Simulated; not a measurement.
# C₂H₉GaOS: single points with varied inputs

Aim: run C₂H₉GaOS under a spread of inputs, and see what each costs and gives.

Method: the settings change from run to run; program: unnamed code, Gaussian basis.

**1. The relaxed structure**

The geometry comes from an earlier relaxation with PBE0-D4 in a triple-zeta def2 set; it is a stationary point, not always the lowest conformer.

14 atoms, charge 0, spin multiplicity 1.

Atoms are counted from 1 here; the program's logs count them from 0.

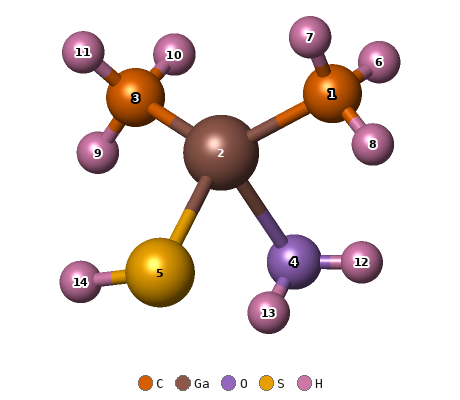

The structure; carbon orange, gallium brown, oxygen purple, sulfur amber, hydrogen pink; atoms are numbered from 1 in the order of the file.

**2. r2SCANh/def2-SVP**

Options: coordinates scaled by 0.96, relativity set to none.

in.yaml

```yaml
crystal:
  periodic: [false, false, false]
  atoms:
    - {symbol: C, position_ang: [-1.874576, 0.383391, 0.172957]}
    - {symbol: Ga, position_ang: [-0.012556, 0.262035, -0.147095]}
    - {symbol: C, position_ang: [1.393745, 0.859914, 0.959375]}
    - {symbol: O, position_ang: [0.207811, -1.850086, -0.001594]}
    - {symbol: S, position_ang: [0.461295, 0.072718, -2.278205]}
    - {symbol: H, position_ang: [-2.122611, 0.033046, 1.130543]}
    - {symbol: H, position_ang: [-2.184848, 1.383883, 0.115558]}
    - {symbol: H, position_ang: [-2.426433, -0.157143, -0.536241]}
    - {symbol: H, position_ang: [2.287400, 0.365352, 0.724966]}
    - {symbol: H, position_ang: [1.177089, 0.690423, 1.971033]}
    - {symbol: H, position_ang: [1.548479, 1.889095, 0.828696]}
    - {symbol: H, position_ang: [-0.595693, -2.286316, 0.135979]}
    - {symbol: H, position_ang: [0.398845, -1.925989, -0.913515]}
    - {symbol: H, position_ang: [1.729669, 0.251645, -2.134812]}
basis:
  gaussian: {orbitals: def2-SVP}
hamiltonian: {xc: {name: r2SCANh}, pseudopotentials: {relativity: none}}
output: {forces: true}
```

Run with:

```
dft run in.yaml --threads 4 --pin off --events-out ev --progress --plain --max-ram 11315MiB
```

Standard output:

```text
Functional definition: r2SCANh
  name "r2SCANh"
  cite "Bursch, Neugebauer, Ehlert & Grimme, J. Chem. Phys. 156, 134105 (2022) doi:10.1063/5.0086040"
  cite "Furness, Kaplan, Ning, Perdew & Sun, J. Phys. Chem. Lett. 11, 8208 (2020) doi:10.1021/acs.jpclett.0c02405"
  cite "Furness, Kaplan, Ning, Perdew & Sun, J. Phys. Chem. Lett. 11, 9248 (2020) doi:10.1021/acs.jpclett.0c03077"
  parent r2scan
  parameter a = 0.1
  parameter k0 = 0.174
  parameter k1 = 0.065
  parameter a1 = 4.9479
  exchange = (1 - a)*r2scan_x(k0 = k0, k1 = k1, a1 = a1) + a*exact_x
  correlation = r2scan_c
1360 factors; integrals over basis functions are off by at most 1.4e-3 eV
mean field evaluation 1: about -67451.6437 eV, gradient 8.1e1 eV
mean field evaluation 2: about -67445.2111 eV, gradient 9.7e1 eV
mean field evaluation 4: about -67465.3848 eV, gradient 3.2e0 eV
mean field evaluation 8: about -67465.4749 eV, gradient 1.7e-1 eV
mean field evaluation 16: about -67465.4750 eV, gradient 8.6e-5 eV
mean field -67465.47497299 eV, -2479.3104755159 hartree, gradient 1.8e-5 eV, S^2 0.000000; 0 other end points of the search recorded, 0 dependent functions left out
the calculation of the forces begins
reference -67465.47498341 eV, -2479.3104758988 hartree; 38, 38 occupied and 99, 99 virtual orbitals, 1360 factors
Total energy: -67465.47498341 eV, -2479.3104758988 hartree
Atom 0 at    -1.874576     0.383391     0.172957 Å, force     0.791315    -0.118880    -0.117311 eV/Å
Atom 1 at    -0.012556     0.262035    -0.147095 Å, force    -0.003844    -0.055334     0.133856 eV/Å
Atom 2 at     1.393745     0.859914     0.959375 Å, force    -0.596409    -0.226066    -0.430708 eV/Å
Atom 3 at     0.207811    -1.850086    -0.001594 Å, force     1.638179     0.881984     1.991482 eV/Å
Atom 4 at     0.461295     0.072718    -2.278205 Å, force    -1.513898    -0.225999    -1.501044 eV/Å
Atom 5 at    -2.122611     0.033046     1.130543 Å, force    -0.507035    -0.642798     1.814327 eV/Å
Atom 6 at    -2.184848     1.383883     0.115558 Å, force    -0.613165     1.885795    -0.104198 eV/Å
Atom 7 at    -2.426433    -0.157143    -0.536241 Å, force    -1.080925    -1.007293    -1.345973 eV/Å
Atom 8 at     2.287400     0.365352     0.724966 Å, force     1.724934    -0.925477    -0.431159 eV/Å
Atom 9 at     1.177089     0.690423     1.971033 Å, force    -0.384289    -0.305146     1.935479 eV/Å
Atom 10 at     1.548479     1.889095     0.828696 Å, force     0.322602     1.950145    -0.218731 eV/Å
Atom 11 at    -0.595693    -2.286316     0.135979 Å, force    -2.127215    -1.194328     0.404726 eV/Å
Atom 12 at     0.398845    -1.925989    -0.913515 Å, force     0.509299    -0.278784    -2.265899 eV/Å
Atom 13 at     1.729669     0.251645    -2.134812 Å, force     1.840451     0.262179     0.135153 eV/Å
Dipole moment:    -0.097897    -0.479019     0.298301 e Å
```

It took 6 s on 4 threads of Arm Neoverse V1, shared host; peak memory 0.69 GiB.

Largest force 2.725 eV/Å, dipole 2.75 D.

**3. PBE-QIDH/def2-TZVP**

This run has multiplicity 3, atoms shaken by 0.03 Å.

in.yaml

```yaml
crystal:
  periodic: [false, false, false]
  atoms:
    - {symbol: C, position_ang: [-1.948261, 0.423194, 0.236418]}
    - {symbol: Ga, position_ang: [0.033677, 0.278190, -0.156002]}
    - {symbol: C, position_ang: [1.410851, 0.934155, 0.982683]}
    - {symbol: O, position_ang: [0.155738, -1.969958, 0.022926]}
    - {symbol: S, position_ang: [0.523003, 0.077419, -2.339563]}
    - {symbol: H, position_ang: [-2.222458, 0.036427, 1.159160]}
    - {symbol: H, position_ang: [-2.284689, 1.438435, 0.190478]}
    - {symbol: H, position_ang: [-2.562916, -0.135873, -0.552156]}
    - {symbol: H, position_ang: [2.415635, 0.342462, 0.732700]}
    - {symbol: H, position_ang: [1.272115, 0.684738, 2.039384]}
    - {symbol: H, position_ang: [1.583829, 1.962535, 0.885546]}
    - {symbol: H, position_ang: [-0.622949, -2.386487, 0.108836]}
    - {symbol: H, position_ang: [0.474751, -1.959288, -0.932063]}
    - {symbol: H, position_ang: [1.832122, 0.289406, -2.229198]}
basis:
  gaussian: {orbitals: def2-TZVP}
magnetization: {spin_polarized: true, initial_magnetization: 2}
hamiltonian: {xc: {name: PBE-QIDH}}
output: {forces: true}
```

Same command.

Standard output:

```text
Functional definition: PBE-QIDH
  name "PBE-QIDH"
  cite "Brémond, Sancho-García, Pérez-Jiménez & Adamo, J. Chem. Phys. 141, 031101 (2014) doi:10.1063/1.4890314"
  cite "Perdew, Burke & Ernzerhof, Phys. Rev. Lett. 77, 3865 (1996) doi:10.1103/PhysRevLett.77.3865"
  parameter a = 3^(-1/3)
  parameter c = 1/3
  exchange = (1 - a)*pbe_x + a*exact_x
  correlation = (1 - c)*pbe_c + c*(mp2_os + mp2_ss)
1587 factors; integrals over basis functions are off by at most 1.3e-3 eV
mean field evaluation 1: about -67429.5838 eV, gradient 4.6e1 eV
mean field evaluation 2: about -67429.7131 eV, gradient 4.6e1 eV
mean field evaluation 4: about -67438.4989 eV, gradient 1.4e1 eV
mean field evaluation 8: about -67440.4019 eV, gradient 1.3e0 eV
mean field evaluation 16: about -67440.7041 eV, gradient 1.6e-1 eV
mean field evaluation 32: about -67440.7082 eV, gradient 1.5e-3 eV
mean field evaluation 64: about -67440.6026 eV, gradient 1.8e0 eV
mean field evaluation 96: about -67439.7213 eV, gradient 6.8e-3 eV
mean field -67440.70816403 eV, -2478.4003120743 hartree, gradient 8.0e-6 eV, S^2 2.013200; 8 other end points of the search recorded, 0 dependent functions left out
17 core orbitals not correlated: weight in the atoms' cores, before any rotation towards them, 1.000 or more for the frozen orbitals, at most 0.000 for the correlated occupied ones
reference -67440.70817878 eV, -2478.4003126164 hartree; 22, 20 occupied and 193, 195 virtual orbitals, 1587 factors
second order -30.31210921 eV of doubles, -0.00000000 eV of singles
the calculation of the forces begins
Total energy: -67450.81221519 eV, -2478.7716291055 hartree
Atom 0 at    -1.948261     0.423194     0.236418 Å, force     0.288594    -0.733913    -3.161817 eV/Å
Atom 1 at     0.033677     0.278190    -0.156002 Å, force    -2.247646    -0.304728     0.985689 eV/Å
Atom 2 at     1.410851     0.934155     0.982683 Å, force     2.826258    -3.074541     0.402086 eV/Å
Atom 3 at     0.155738    -1.969958     0.022926 Å, force     5.551703     3.212015    -2.134070 eV/Å
Atom 4 at     0.523003     0.077419    -2.339563 Å, force    -5.584086    -1.038809    -1.249653 eV/Å
Atom 5 at    -2.222458     0.036427     1.159160 Å, force    -0.331484    -0.738658     1.957304 eV/Å
Atom 6 at    -2.284689     1.438435     0.190478 Å, force    -0.105493     0.709911    -0.011573 eV/Å
Atom 7 at    -2.562916    -0.135873    -0.552156 Å, force     1.032371     0.769765     1.013571 eV/Å
Atom 8 at     2.415635     0.342462     0.732700 Å, force    -2.046920     1.554601     0.237098 eV/Å
Atom 9 at     1.272115     0.684738     2.039384 Å, force    -0.391225     0.207584    -0.188529 eV/Å
Atom 10 at     1.583829     1.962535     0.885546 Å, force     0.377042     1.460366    -0.193135 eV/Å
Atom 11 at    -0.622949    -2.386487     0.108836 Å, force    -4.350678    -2.258106     0.006491 eV/Å
Atom 12 at     0.474751    -1.959288    -0.932063 Å, force    -1.028904    -0.824312     1.930552 eV/Å
Atom 13 at     1.832122     0.289406    -2.229198 Å, force     6.010468     1.058823     0.405985 eV/Å
Dipole moment:    -0.350970    -0.459875     0.307068 e Å
```

Wall time 1.7 min (4 threads of Arm Neoverse V1, shared host); peak memory 1.1 GiB.

Largest force 6.760 eV/Å, dipole 3.15 D, ⟨S²⟩ 2.013.

**4. PBE/def2-TZVP**

in.yaml

```yaml
crystal:
  periodic: [false, false, false]
  atoms:
    - {symbol: C, position_ang: [-1.952683, 0.399366, 0.180164]}
    - {symbol: Ga, position_ang: [-0.013079, 0.272953, -0.153224]}
    - {symbol: C, position_ang: [1.451818, 0.895744, 0.999349]}
    - {symbol: O, position_ang: [0.216469, -1.927173, -0.001661]}
    - {symbol: S, position_ang: [0.480516, 0.075748, -2.373130]}
    - {symbol: H, position_ang: [-2.211053, 0.034423, 1.177649]}
    - {symbol: H, position_ang: [-2.275883, 1.441545, 0.120373]}
    - {symbol: H, position_ang: [-2.527535, -0.163690, -0.558584]}
    - {symbol: H, position_ang: [2.382708, 0.380575, 0.755173]}
    - {symbol: H, position_ang: [1.226134, 0.719191, 2.053160]}
    - {symbol: H, position_ang: [1.612998, 1.967807, 0.863225]}
    - {symbol: H, position_ang: [-0.620514, -2.381579, 0.141645]}
    - {symbol: H, position_ang: [0.415463, -2.006238, -0.951579]}
    - {symbol: H, position_ang: [1.801739, 0.262131, -2.223763]}
basis:
  gaussian: {orbitals: def2-TZVP}
hamiltonian: {xc: {name: PBE}}
output: {forces: true}
```

Same command.

Standard output:

```text
Functional definition: PBE
  name "PBE"
  cite "Perdew, Burke & Ernzerhof, Phys. Rev. Lett. 77, 3865 (1996) doi:10.1103/PhysRevLett.77.3865"
  parent pbe
  parameter kappa = 0.804
  parameter beta = 0.06672455060314922
  exchange = pbe_x(kappa = kappa, mu = beta*pi^2/3)
  correlation = pbe_c(beta = beta)
1536 factors; their error is unknown
mean field evaluation 1: about -67443.7330 eV, gradient 1.1e2 eV
mean field evaluation 2: about -67401.7561 eV, gradient 1.7e2 eV
mean field evaluation 4: about -67466.6727 eV, gradient 1.7e1 eV
mean field evaluation 8: about -67467.2467 eV, gradient 2.5e-1 eV
mean field evaluation 16: about -67467.2066 eV, gradient 6.1e-3 eV
mean field -67467.20661094 eV, -2479.3741120369 hartree, gradient 2.2e-5 eV, S^2 0.000000; 0 other end points of the search recorded, 0 dependent functions left out
the calculation of the forces begins
reference -67467.20665737 eV, -2479.3741137430 hartree; 38, 38 occupied and 194, 194 virtual orbitals, 1536 factors
Total energy: -67467.20665737 eV, -2479.3741137430 hartree
Atom 0 at    -1.952683     0.399366     0.180164 Å, force     0.004678    -0.001665    -0.011771 eV/Å
Atom 1 at    -0.013079     0.272953    -0.153224 Å, force    -0.017476     0.087875     0.035435 eV/Å
Atom 2 at     1.451818     0.895744     0.999349 Å, force     0.001776    -0.004413     0.002640 eV/Å
Atom 3 at     0.216469    -1.927173    -0.001661 Å, force     0.417361     0.104977     0.541283 eV/Å
Atom 4 at     0.480516     0.075748    -2.373130 Å, force    -0.224914    -0.064578    -0.267315 eV/Å
Atom 5 at    -2.211053     0.034423     1.177649 Å, force    -0.049567    -0.074561     0.208932 eV/Å
Atom 6 at    -2.275883     1.441545     0.120373 Å, force    -0.068221     0.219263    -0.011013 eV/Å
Atom 7 at    -2.527535    -0.163690    -0.558584 Å, force    -0.122099    -0.114792    -0.152833 eV/Å
Atom 8 at     2.382708     0.380575     0.755173 Å, force     0.195243    -0.106486    -0.050331 eV/Å
Atom 9 at     1.226134     0.719191     2.053160 Å, force    -0.050309    -0.037120     0.222454 eV/Å
Atom 10 at     1.612998     1.967807     0.863225 Å, force     0.029734     0.223247    -0.030082 eV/Å
Atom 11 at    -0.620514    -2.381579     0.141645 Å, force    -0.493672    -0.256107     0.071856 eV/Å
Atom 12 at     0.415463    -2.006238    -0.951579 Å, force     0.106931    -0.013679    -0.591464 eV/Å
Atom 13 at     1.801739     0.262131    -2.223763 Å, force     0.270535     0.038040     0.032210 eV/Å
Dipole moment:    -0.133752    -0.430138     0.297971 e Å
```

Wall time 4.3 s (4 threads of Arm Neoverse V1, shared host); peak memory 0.69 GiB.

Largest force 0.692 eV/Å, dipole 2.59 D.

**5. r2SCANh/def2-TZVPP**

Set apart from the defaults: charge +1, multiplicity 2, atoms shaken by 0.15 Å, finite nuclei, high accuracy.

in.yaml

```yaml
crystal:
  periodic: [false, false, false]
  atoms:
    - {symbol: C, position_ang: [-2.005657, 0.759145, 0.195395]}
    - {symbol: Ga, position_ang: [0.012812, 0.223689, 0.191777]}
    - {symbol: C, position_ang: [1.069201, 1.103585, 1.102403]}
    - {symbol: O, position_ang: [0.100979, -2.014317, 0.107949]}
    - {symbol: S, position_ang: [0.516405, 0.464399, -2.305831]}
    - {symbol: H, position_ang: [-2.290419, 0.045153, 1.384466]}
    - {symbol: H, position_ang: [-2.320275, 1.416076, 0.015371]}
    - {symbol: H, position_ang: [-2.542300, -0.116514, -0.785493]}
    - {symbol: H, position_ang: [2.335576, 0.139659, 0.753424]}
    - {symbol: H, position_ang: [1.260134, 0.806348, 2.020749]}
    - {symbol: H, position_ang: [1.551143, 2.173158, 0.869710]}
    - {symbol: H, position_ang: [-0.645111, -2.409293, 0.149926]}
    - {symbol: H, position_ang: [0.497811, -2.024532, -1.044661]}
    - {symbol: H, position_ang: [1.824821, 0.208416, -2.207929]}
basis:
  gaussian: {orbitals: def2-TZVPP, nuclear_model: gaussian}
total_charge: 1
magnetization: {spin_polarized: true, initial_magnetization: 1}
hamiltonian: {xc: {name: r2SCANh}}
accuracy: high
output: {forces: true}
```

The command is unchanged.

Standard output:

```text
Functional definition: r2SCANh
  name "r2SCANh"
  cite "Bursch, Neugebauer, Ehlert & Grimme, J. Chem. Phys. 156, 134105 (2022) doi:10.1063/5.0086040"
  cite "Furness, Kaplan, Ning, Perdew & Sun, J. Phys. Chem. Lett. 11, 8208 (2020) doi:10.1021/acs.jpclett.0c02405"
  cite "Furness, Kaplan, Ning, Perdew & Sun, J. Phys. Chem. Lett. 11, 9248 (2020) doi:10.1021/acs.jpclett.0c03077"
  parent r2scan
  parameter a = 0.1
  parameter k0 = 0.174
  parameter k1 = 0.065
  parameter a1 = 4.9479
  exchange = (1 - a)*r2scan_x(k0 = k0, k1 = k1, a1 = a1) + a*exact_x
  correlation = r2scan_c
5456 factors; integrals over basis functions are off by at most 4.3e-8 eV
mean field evaluation 1: about -67427.0836 eV, gradient 8.9e1 eV
mean field evaluation 2: about -67333.8991 eV, gradient 1.4e2 eV
mean field evaluation 4: about -67456.7243 eV, gradient 2.6e1 eV
mean field evaluation 8: about -67460.7972 eV, gradient 1.3e0 eV
mean field evaluation 16: about -67460.8662 eV, gradient 3.7e-1 eV
mean field evaluation 32: about -67460.8676 eV, gradient 1.2e-4 eV
mean field evaluation 64: about -67460.7537 eV, gradient 2.5e-3 eV
mean field -67460.86757563 eV, -2479.1411567862 hartree, gradient 7.4e-8 eV, S^2 0.764981; 3 other end points of the search recorded, 0 dependent functions left out
the calculation of the forces begins
reference -67460.86757874 eV, -2479.1411569002 hartree; 38, 37 occupied and 271, 272 virtual orbitals, 5456 factors
Total energy: -67460.86757874 eV, -2479.1411569002 hartree
Atom 0 at    -2.005657     0.759145     0.195395 Å, force    12.456757   -36.756144     7.456598 eV/Å
Atom 1 at     0.012812     0.223689     0.191777 Å, force    -6.481187    -3.713816    -5.771234 eV/Å
Atom 2 at     1.069201     1.103585     1.102403 Å, force     9.611469     4.621691    -0.492607 eV/Å
Atom 3 at     0.100979    -2.014317     0.107949 Å, force    10.262823     6.008817    -5.176337 eV/Å
Atom 4 at     0.516405     0.464399    -2.305831 Å, force    -0.533334    -0.477104     0.696305 eV/Å
Atom 5 at    -2.290419     0.045153     1.384466 Å, force     0.656218     2.853482    -3.620577 eV/Å
Atom 6 at    -2.320275     1.416076     0.015371 Å, force   -14.038466    30.341320    -7.101757 eV/Å
Atom 7 at    -2.542300    -0.116514    -0.785493 Å, force     1.739179     2.636729     3.047441 eV/Å
Atom 8 at     2.335576     0.139659     0.753424 Å, force    -2.760200     2.279672     0.333001 eV/Å
Atom 9 at     1.260134     0.806348     2.020749 Å, force     0.565580    -0.697379     4.947011 eV/Å
Atom 10 at     1.551143     2.173158     0.869710 Å, force    -1.390432    -2.554855     0.445319 eV/Å
Atom 11 at    -0.645111    -2.409293     0.149926 Å, force    -8.265354    -4.536230     0.063023 eV/Å
Atom 12 at     0.497811    -2.024532    -1.044661 Å, force    -2.123932    -0.175771     5.114307 eV/Å
Atom 13 at     1.824821     0.208416    -2.207929 Å, force     0.300880     0.169589     0.059508 eV/Å
Dipole moment:     0.055761    -0.509597     0.093527 e Å
```

Wall time 3.3 min (4 threads of Arm Neoverse V1, shared host); peak memory 3.6 GiB.

Largest force 39.519 eV/Å, ⟨S²⟩ 0.765.

**6. B2GP-PLYP/def2-TZVPD**

Set apart from the defaults: unrestricted orbitals, a point charge of 2.00 e beside it, relativity set to scalar.

in.yaml

```yaml
crystal:
  periodic: [false, false, false]
  atoms:
    - {symbol: C, position_ang: [-1.952683, 0.399366, 0.180164]}
    - {symbol: Ga, position_ang: [-0.013079, 0.272953, -0.153224]}
    - {symbol: C, position_ang: [1.451818, 0.895744, 0.999349]}
    - {symbol: O, position_ang: [0.216469, -1.927173, -0.001661]}
    - {symbol: S, position_ang: [0.480516, 0.075748, -2.373130]}
    - {symbol: H, position_ang: [-2.211053, 0.034423, 1.177649]}
    - {symbol: H, position_ang: [-2.275883, 1.441545, 0.120373]}
    - {symbol: H, position_ang: [-2.527535, -0.163690, -0.558584]}
    - {symbol: H, position_ang: [2.382708, 0.380575, 0.755173]}
    - {symbol: H, position_ang: [1.226134, 0.719191, 2.053160]}
    - {symbol: H, position_ang: [1.612998, 1.967807, 0.863225]}
    - {symbol: H, position_ang: [-0.620514, -2.381579, 0.141645]}
    - {symbol: H, position_ang: [0.415463, -2.006238, -0.951579]}
    - {symbol: H, position_ang: [1.801739, 0.262131, -2.223763]}
basis:
  gaussian: {orbitals: def2-TZVPD, point_charges: [{charge: 2.00, position_ang: [5.880, -0.022, 0.220]}]}
magnetization: {spin_polarized: true, initial_magnetization: 0}
hamiltonian: {xc: {name: B2GP-PLYP}, pseudopotentials: {relativity: scalar}}
```

Same command.

Standard output:

```text
Functional definition: B2GP-PLYP
  name "B2GP-PLYP"
  cite "Karton, Tarnopolsky, Lamère, Schatz & Martin, J. Phys. Chem. A 112, 12868 (2008) doi:10.1021/jp801805p"
  cite "Becke, Phys. Rev. A 38, 3098 (1988) doi:10.1103/PhysRevA.38.3098"
  cite "Lee, Yang & Parr, Phys. Rev. B 37, 785 (1988) doi:10.1103/PhysRevB.37.785"
  parameter a = 0.65
  parameter c = 0.36
  exchange = (1 - a)*b88_x + a*exact_x
  correlation = (1 - c)*lyp_c + c*(mp2_os + mp2_ss)
2012 factors; integrals over basis functions are off by at most 1.1e-3 eV
mean field evaluation 1: about -67882.6512 eV, gradient 4.3e1 eV
mean field evaluation 2: about -67882.6996 eV, gradient 4.3e1 eV
mean field evaluation 4: about -67890.1807 eV, gradient 3.7e0 eV
mean field evaluation 8: about -67890.2377 eV, gradient 3.3e-1 eV
mean field evaluation 16: about -67890.2384 eV, gradient 8.2e-4 eV
mean field evaluation 32: about -67890.1777 eV, gradient 9.8e-1 eV
mean field -67890.23837167 eV, -2494.9202425024 hartree, gradient 7.2e-6 eV, S^2 0.000000; 3 other end points of the search recorded, 0 dependent functions left out
17 core orbitals not correlated: weight in the atoms' cores, before any rotation towards them, 1.000 or more for the frozen orbitals, at most 0.000 for the correlated occupied ones
reference -67890.23854494 eV, -2494.9202488700 hartree; 21, 21 occupied and 257, 257 virtual orbitals, 2012 factors
second order -32.39974108 eV of doubles, -0.00000000 eV of singles
Total energy: -67901.90245173 eV, -2495.3488895384 hartree
Relativity: scalar
```

It took 46 s on 4 threads of Arm Neoverse V1, shared host; peak memory 1.4 GiB.

⟨S²⟩ 0.000.

[end of part 1 of 2]
